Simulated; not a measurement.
# CH (quartet): one geometry, many settings at distance C1–H2 = 1.224 Å

What do other methods and options give for CH (quartet) at this geometry, and how long do they take?

Computed with an electronic-structure code, Gaussian basis. Level: the settings change from run to run.

14 further runs of the same task are left out: 10 that didn't finish, 4 set aside as unsound or not needed. Runs told in other sessions of the task aren't counted.

## 1. The geometry

The geometry derives from a PBE0/def2-TZVP stationary point (not a proven minimum). One bond is set to the value named and the two fragments are kept rigid.

2 atoms, charge 0, spin multiplicity 4.

Atoms are counted from 1 here; the program's logs count them from 0.

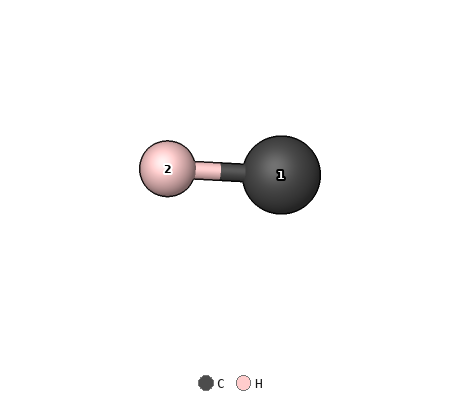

The structure; carbon dark grey, hydrogen pink; atoms are numbered from 1 in the order of the file.

## 2. CCSD/pcseg-2

The input, in.yaml:

```yaml
crystal:
  periodic: [false, false, false]
  atoms:
    - {symbol: C, position_ang: [0.000000, 0.000000, 0.000000]}
    - {symbol: H, position_ang: [0.000000, 0.000000, 1.224000]}
basis:
  gaussian: {orbitals: pcseg-2}
magnetization: {spin_polarized: true, initial_magnetization: 3}
hamiltonian: {xc: {name: B3LYP}}
correlation: {method: ccsd, electrons: all}
output: {forces: true}
```

Command:

```console
> dft run in.yaml --threads 1 --pin off --events-out ev --progress --plain --max-ram 2393MiB
```

Output, cut to the lines that bear on the results:

```text
Functional definition: B3LYP
  name "B3LYP"
  cite "Stephens, Devlin, Chabalowski & Frisch, J. Phys. Chem. 98, 11623 (1994) doi:10.1021/j100096a001"
  cite "Becke, Phys. Rev. A 38, 3098 (1988) doi:10.1103/PhysRevA.38.3098"
  cite "Lee, Yang & Parr, Phys. Rev. B 37, 785 (1988) doi:10.1103/PhysRevB.37.785"
  cite "Vosko, Wilk & Nusair, Can. J. Phys. 58, 1200 (1980) doi:10.1139/p80-159"
[...]
251 factors; integrals over basis functions are off by at most 1.3e-3 eV
[...]
mean field -1046.45440953 eV, -38.4564902379 hartree, gradient 1.2e-6 eV, S^2 3.751732; 0 other end points of the search recorded, 0 dependent functions left out
reference -1041.32461963 eV, -38.2679739361 hartree; 5, 2 occupied and 39, 42 virtual orbitals, 251 factors
second order -2.39476665 eV of doubles, -0.11311369 eV of singles
cycle   1  -2.78328607 eV  change   -2.8e-1 eV  update   3.4e-2
[...]
cycle  10  -2.87921480 eV  change    6.8e-7 eV  update   2.2e-6
[...]
Total energy: -1044.20383442 eV, -38.3737831283 hartree
Atom 0 at     0.000000     0.000000     0.000000 Å, force     0.000000    -0.000000     3.180052 eV/Å
Atom 1 at     0.000000     0.000000     1.224000 Å, force    -0.000000     0.000000    -3.180052 eV/Å
Dipole moment:     0.000000    -0.000000     0.168062 e Å
```

Wall time 1.2 s (1 thread of INTEL XEON PLATINUM 8581C at 2.30GHz, shared host).

From the report: ⟨S²⟩ of the determinant 3.752 (pure quartet: 3.75); correlation -2.8792 eV; T1 0.015; largest double amplitude 0.05. The orbitals are Kohn-Sham ones, so correlation energy and T1 don't compare with those on Hartree-Fock orbitals.

## 3. BCCD/6-31G

The input, in.yaml:

```yaml
crystal:
  periodic: [false, false, false]
  atoms:
    - {symbol: C, position_ang: [0.000000, 0.000000, 0.000000]}
    - {symbol: H, position_ang: [0.000000, 0.000000, 1.224000]}
basis:
  gaussian: {orbitals: 6-31G}
magnetization: {spin_polarized: true, initial_magnetization: 3}
hamiltonian: {xc: {name: r2SCAN}}
correlation: {method: bccd, electrons: outside_noble_gas}
scf: {lower_state_search: full}
output: {forces: true}
```

Same command.

Output, cut to the lines that bear on the results:

```text
Functional definition: r2SCAN
  name "r2SCAN"
  cite "Furness, Kaplan, Ning, Perdew & Sun, J. Phys. Chem. Lett. 11, 8208 (2020) doi:10.1021/acs.jpclett.0c02405"
  cite "Furness, Kaplan, Ning, Perdew & Sun, J. Phys. Chem. Lett. 11, 9248 (2020) doi:10.1021/acs.jpclett.0c03077"
  parent r2scan
[...]
159 factors; integrals over basis functions are off by at most 3.4e-4 eV
[...]
mean field -1045.57645284 eV, -38.4242259246 hartree, gradient 4.7e-6 eV, S^2 3.752060; 2 other end points of the search recorded, 0 dependent functions left out
1 core orbitals not correlated: weight in the atoms' cores, before any rotation towards them, 1.000 or more for the frozen orbitals, at most 0.000 for the correlated occupied ones
reference -1041.02979770 eV, -38.2571394302 hartree; 4, 1 occupied and 6, 9 virtual orbitals, 159 factors
second order -0.94250642 eV of doubles, -0.01706105 eV of singles
cycle   1  -1.19061884 eV  change   -2.3e-1 eV  update   3.7e-2
[...]
cycle  10  -1.30544785 eV  change    2.2e-6 eV  update   1.0e-6
[...]
Total energy: -1042.33524555 eV, -38.3051137538 hartree
Atom 0 at     0.000000     0.000000     0.000000 Å, force     0.000000     0.000000     2.969658 eV/Å
Atom 1 at     0.000000     0.000000     1.224000 Å, force    -0.000000    -0.000000    -2.969658 eV/Å
Dipole moment:    -0.000000     0.000000     0.131536 e Å
```

Wall time 0.75 s (1 thread of INTEL XEON PLATINUM 8581C at 2.30GHz, shared host).

From the report: ⟨S²⟩ of the determinant 3.752 (pure quartet: 3.75); correlation -1.3054 eV; largest double amplitude 0.07.

## 4. CASSCF(5,7)/def2-TZVP

The input, in.yaml:

```yaml
crystal:
  periodic: [false, false, false]
  atoms:
    - {symbol: C, position_ang: [0.000000, 0.000000, 0.000000]}
    - {symbol: H, position_ang: [0.000000, 0.000000, 1.224000]}
basis:
  gaussian: {orbitals: def2-TZVP}
magnetization: {spin_polarized: false, initial_magnetization: 3}
hamiltonian: {pseudopotentials: {relativity: scalar}}
correlation: {active_space: {window: {electrons: 5, orbitals: 7}}}
accuracy: high
```

Launched as before.

Output:

```text
Functional definition: HF
  name "HF"
  cite "Fock, Z. Phys. 61, 126 (1930) doi:10.1007/BF01340294"
  parent pbe
  exchange = exact_x
  correlation = 0
487 factors; integrals over basis functions are off by at most 3.0e-9 eV
mean field evaluation 1: about -1040.6194 eV, gradient 8.6e0 eV
mean field evaluation 2: about -1040.6198 eV, gradient 8.6e0 eV
mean field evaluation 4: about -1041.8143 eV, gradient 2.0e0 eV
mean field evaluation 8: about -1041.9256 eV, gradient 2.9e-4 eV
mean field -1041.92559984 eV, -38.2900595516 hartree, gradient 2.9e-8 eV, S^2 3.750000; 0 other end points of the search recorded, 0 dependent functions left out
reference -1041.92559984 eV, -38.2900595516 hartree; 5, 2 occupied and 32, 35 virtual orbitals, 487 factors
state -1042.95184737 eV, -38.3277734525 hartree
Total energy: -1042.95184737 eV, -38.3277734525 hartree
Relativity: scalar
```

Run time: 1.1 s. Hardware: 1 thread of INTEL XEON PLATINUM 8581C at 2.30GHz, shared host.

From the report: 245 determinants; active occupations 1.97, 1.00, 1.00, 1.00, 0.03, 0.01, 0.01.

## 5. CCSD(T) on ROHF/def2-SVPD

The input, in.yaml:

```yaml
crystal:
  periodic: [false, false, false]
  atoms:
    - {symbol: C, position_ang: [0.000000, 0.000000, 0.000000]}
    - {symbol: H, position_ang: [0.000000, 0.000000, 1.224000]}
basis:
  gaussian: {orbitals: def2-SVPD}
magnetization: {spin_polarized: false, initial_magnetization: 3}
correlation: {method: ccsd_t, electrons: all}
accuracy: high
```

Same command.

Output, cut to the lines that bear on the results:

```text
Functional definition: HF
  name "HF"
  cite "Fock, Z. Phys. 61, 126 (1930) doi:10.1007/BF01340294"
  parent pbe
[...]
497 factors; integrals over basis functions are off by at most 2.9e-9 eV
[...]
mean field -1040.44324922 eV, -38.2355841710 hartree, gradient 1.6e-8 eV, S^2 3.750000; 0 other end points of the search recorded, 0 dependent functions left out
reference -1040.44324922 eV, -38.2355841710 hartree; 5, 2 occupied and 23, 26 virtual orbitals, 497 factors
second order -1.85665235 eV of doubles, -0.03378941 eV of singles
cycle   1  -2.21355721 eV  change   -3.2e-1 eV  update   4.0e-2
[...]
cycle  20  -2.35021014 eV  change   8.9e-11 eV  update  2.9e-10
perturbative correction -0.04718517 eV, -0.0017340230 hartree
Total energy: -1042.84064453 eV, -38.3236868237 hartree
```

It took 0.48 s on 1 thread of INTEL XEON PLATINUM 8581C at 2.30GHz, shared host.

From the report: correlation -2.3974 eV; T1 0.019; largest double amplitude 0.04.

## 6. CASSCF(5,5)/def2-mTZVP

The input, in.yaml:

```yaml
crystal:
  periodic: [false, false, false]
  atoms:
    - {symbol: C, position_ang: [0.000000, 0.000000, 0.000000]}
    - {symbol: H, position_ang: [0.000000, 0.000000, 1.224000]}
basis:
  gaussian: {orbitals: def2-mTZVP, fitting: {mean_field: def2-universal-jkfit}}
magnetization: {spin_polarized: false, initial_magnetization: 3}
correlation: {active_space: {window: {electrons: 5, orbitals: 5}}}
```

The command is unchanged.

Output:

```text
Functional definition: HF
  name "HF"
  cite "Fock, Z. Phys. 61, 126 (1930) doi:10.1007/BF01340294"
  parent pbe
  exchange = exact_x
  correlation = 0
93 factors; integrals over basis functions are off by at most 6.3e-1 eV
mean field evaluation 1: about -1040.0912 eV, gradient 8.9e0 eV
mean field evaluation 2: about -1041.1532 eV, gradient 4.6e0 eV
mean field evaluation 4: about -1041.4434 eV, gradient 8.3e-1 eV
mean field -1041.45802170 eV, -38.2728763720 hartree, gradient 1.1e-6 eV, S^2 3.750000; 0 other end points of the search recorded, 0 dependent functions left out
reference -1041.45802170 eV, -38.2728763720 hartree; 5, 2 occupied and 17, 20 virtual orbitals, 93 factors
state -1042.08198847 eV, -38.2958067278 hartree
Total energy: -1042.08198847 eV, -38.2958067278 hartree
```

Run time: 0.09 s. Hardware: 1 thread of INTEL XEON PLATINUM 8581C at 2.30GHz, shared host.

From the report: 25 determinants; active occupations 1.97, 1.00, 1.00, 1.00, 0.03.

## 7. MP2 on ROHF/STO-3G

The input, in.yaml:

```yaml
crystal:
  periodic: [false, false, false]
  atoms:
    - {symbol: C, position_ang: [0.000000, 0.000000, 0.000000]}
    - {symbol: H, position_ang: [0.000000, 0.000000, 1.224000]}
basis:
  gaussian: {orbitals: STO-3G, point_charges: [{charge: -1.00, position_ang: [3.595, -0.446, -0.578]}]}
magnetization: {spin_polarized: false, initial_magnetization: 3}
correlation: {method: mp2, electrons: valence}
output: {forces: true}
```

Same command.

Output, cut to the lines that bear on the results:

```text
Functional definition: HF
  name "HF"
  cite "Fock, Z. Phys. 61, 126 (1930) doi:10.1007/BF01340294"
  parent pbe
[...]
71 factors; integrals over basis functions are off by at most 1.2e-5 eV
[...]
mean field -1027.93068695 eV, -37.7757559891 hartree, gradient 1.8e-6 eV, S^2 3.750000; 0 other end points of the search recorded, 0 dependent functions left out
[...]
1 core orbitals not correlated: weight in the atoms' cores, before any rotation towards them, 1.000 or more for the frozen orbitals, at most 0.000 for the correlated occupied ones
reference -1027.93068695 eV, -37.7757559891 hartree; 4, 1 occupied and 1, 4 virtual orbitals, 71 factors
second order -0.38640643 eV of doubles, -0.00625968 eV of singles
[...]
Total energy: -1028.32335306 eV, -37.7901862024 hartree
Atom 0 at     0.000000     0.000000     0.000000 Å, force     0.027743    -0.003442     4.220916 eV/Å
Atom 1 at     0.000000     0.000000     1.224000 Å, force    -0.035353     0.004386    -4.207656 eV/Å
Dipole moment:     0.014891    -0.001847    -0.001702 e Å
```

Wall time 0.06 s (1 thread of INTEL XEON PLATINUM 8581C at 2.30GHz, shared host).

## 8. NEVPT2(5,8)/def2-SVPD

The input, in.yaml:

```yaml
crystal:
  periodic: [false, false, false]
  atoms:
    - {symbol: C, position_ang: [0.000000, 0.000000, 0.000000]}
    - {symbol: H, position_ang: [0.000000, 0.000000, 1.224000]}
basis:
  gaussian: {orbitals: def2-SVPD}
magnetization: {spin_polarized: false, initial_magnetization: 3}
hamiltonian: {pseudopotentials: {relativity: none}}
correlation: {method: sc_nevpt2, electrons: outside_noble_gas, active_space: {window: {electrons: 5, orbitals: 8}}}
scf: {lower_state_search: full}
```

The command is unchanged.

Output, cut to the lines that bear on the results:

```text
Functional definition: HF
  name "HF"
  cite "Fock, Z. Phys. 61, 126 (1930) doi:10.1007/BF01340294"
  parent pbe
[...]
283 factors; integrals over basis functions are off by at most 1.3e-3 eV
[...]
mean field -1040.44324723 eV, -38.2355840979 hartree, gradient 3.5e-6 eV, S^2 3.750000; 5 other end points of the search recorded, 0 dependent functions left out
reference -1040.44324723 eV, -38.2355840979 hartree; 5, 2 occupied and 23, 26 virtual orbitals, 283 factors
state -1041.60448890 eV, -38.2782589424 hartree
state -1041.60448890 eV, -38.2782589424 hartree; corrected -1042.52263930 eV, -38.3120003469 hartree
state -1041.59043075 eV, -38.2777423146 hartree
state -1041.59043075 eV, -38.2777423146 hartree; corrected -1042.53044036 eV, -38.3122870308 hartree
state -1041.59043075 eV, -38.2777423146 hartree; corrected -1042.53044036 eV, -38.3122870308 hartree
WARN: the results are in doubt because another end's mean lies 0.014 eV lower, and its corrected mean 0.008 eV higher
Total energy: -1042.53044036 eV, -38.3122870308 hartree
In doubt: another end's mean lies 0.014 eV lower, and its corrected mean 0.008 eV higher
```

Wall time 1.1 s (1 thread of INTEL XEON PLATINUM 8581C at 2.30GHz, shared host).

From the report: 160 determinants; active occupations 1.96, 1.00, 1.00, 1.00, 0.03, 0.01, 0.01, 0.01. The program marks this result as in doubt; its last lines say why.

## 9. HF (ROHF)/STO-3G

The input, in.yaml:

```yaml
crystal:
  periodic: [false, false, false]
  atoms:
    - {symbol: C, position_ang: [0.000000, 0.000000, 0.000000]}
    - {symbol: H, position_ang: [0.000000, 0.000000, 1.224000]}
basis:
  gaussian: {orbitals: STO-3G}
magnetization: {spin_polarized: false, initial_magnetization: 3}
hamiltonian: {xc: hf}
output: {orbitals: {seedname: orbitals}}
```

The command is unchanged.

Output:

```text
Functional definition: HF
  name "HF"
  cite "Fock, Z. Phys. 61, 126 (1930) doi:10.1007/BF01340294"
  parent pbe
  exchange = exact_x
  correlation = 0
71 factors; integrals over basis functions are off by at most 1.2e-5 eV
mean field evaluation 1: about -1026.7921 eV, gradient 7.1e0 eV
mean field evaluation 2: about -1026.8010 eV, gradient 7.1e0 eV
mean field evaluation 4: about -1027.8893 eV, gradient 1.6e0 eV
mean field evaluation 8: about -1027.9506 eV, gradient 4.3e-3 eV
mean field -1027.95062884 eV, -37.7764888399 hartree, gradient 1.3e-5 eV, S^2 3.750000; 0 other end points of the search recorded, 0 dependent functions left out
reference -1027.95062884 eV, -37.7764888399 hartree; 5, 2 occupied and 1, 4 virtual orbitals, 71 factors
Total energy: -1027.95062884 eV, -37.7764888399 hartree
```

Wall time 0.03 s (1 thread of INTEL XEON PLATINUM 8581C at 2.30GHz, shared host).

## 10. CISDTQ/def2-SVP

The input, in.yaml:

```yaml
crystal:
  periodic: [false, false, false]
  atoms:
    - {symbol: C, position_ang: [0.000000, 0.000000, 0.000000]}
    - {symbol: H, position_ang: [0.000000, 0.000000, 1.224000]}
basis:
  gaussian: {orbitals: def2-SVP}
magnetization: {spin_polarized: false, initial_magnetization: 3}
correlation: {active_space: {ras: {orbitals: [1, 3, 14], electrons: 5, max_holes: 4, max_particles: 4}, fixed_orbitals: true}}
output: {forces: true}
```

Launched as before.

Output:

```text
Functional definition: HF
  name "HF"
  cite "Fock, Z. Phys. 61, 126 (1930) doi:10.1007/BF01340294"
  parent pbe
  exchange = exact_x
  correlation = 0
199 factors; integrals over basis functions are off by at most 1.0e-3 eV
mean field evaluation 1: about -1039.2344 eV, gradient 8.6e0 eV
mean field evaluation 2: about -1039.2346 eV, gradient 8.6e0 eV
mean field evaluation 4: about -1040.3515 eV, gradient 1.7e0 eV
mean field evaluation 8: about -1040.4290 eV, gradient 5.2e-5 eV
mean field -1040.42900663 eV, -38.2350607655 hartree, gradient 1.3e-6 eV, S^2 3.750000; 0 other end points of the search recorded, 0 dependent functions left out
reference -1040.42900663 eV, -38.2350607655 hartree; 5, 2 occupied and 14, 17 virtual orbitals, 199 factors
state -1042.62972588 eV, -38.3159357064 hartree
the calculation of the forces begins
Total energy: -1042.62972588 eV, -38.3159357064 hartree
Atom 0 at     0.000000     0.000000     0.000000 Å, force    -0.000000     0.000000     3.020532 eV/Å
Atom 1 at     0.000000     0.000000     1.224000 Å, force    -0.000000    -0.000000    -3.020532 eV/Å
Dipole moment:     0.000000     0.000000     0.154401 e Å
```

Wall time 0.87 s (1 thread of INTEL XEON PLATINUM 8581C at 2.30GHz, shared host).

From the report: 10,395 determinants.

## 11. All runs side by side

 † marks a result that the program doubts.

| level | correlated | functions | energy (eV) | time |
| --- | --- | --- | --- | --- |
| CCSD/pcseg-2 (on B3LYP orbitals) | all | 44 | -1044.2038 | 1.2 s |
| BCCD/6-31G (on r2SCAN orbitals) | outside noble gas | 11 | -1042.3352 | 0.75 s |
| CASSCF(5,7)/def2-TZVP (relativity set) |  | 37 | -1042.9518 | 1.1 s |
| CCSD(T) on ROHF/def2-SVPD | all | 28 | -1042.8406 | 0.48 s |
| CASSCF(5,5)/def2-mTZVP |  | 22 | -1042.0820 | 0.09 s |
| MP2 on ROHF/STO-3G (beside a point charge) | valence | 6 | -1028.3234 | 0.06 s |
| NEVPT2(5,8)/def2-SVPD † | outside noble gas | 28 | -1042.5304 | 1.1 s |
| HF (ROHF)/STO-3G |  | 6 | -1027.9506 | 0.03 s |
| CISDTQ/def2-SVP | valence | 19 | -1042.6297 | 0.87 s |

## 12. Summary of results

```
quantity                                    value
    runs                                        9
quickest                 HF (ROHF)/STO-3G, 0.03 s
 slowest  CCSD/pcseg-2 (on B3LYP orbitals), 1.2 s
```

What this shows: Total energies in different bases, with other cores or another treatment of relativity can't be set against each other. CCSD/pcseg-2 (on B3LYP orbitals) took 41 times as long as HF (ROHF)/STO-3G; the jobs differ in more than the method.

Hardware for the timed runs behind this: one thread of Intel Xeon Platinum 8581C. The machines were shared with other jobs. The program was a development build.
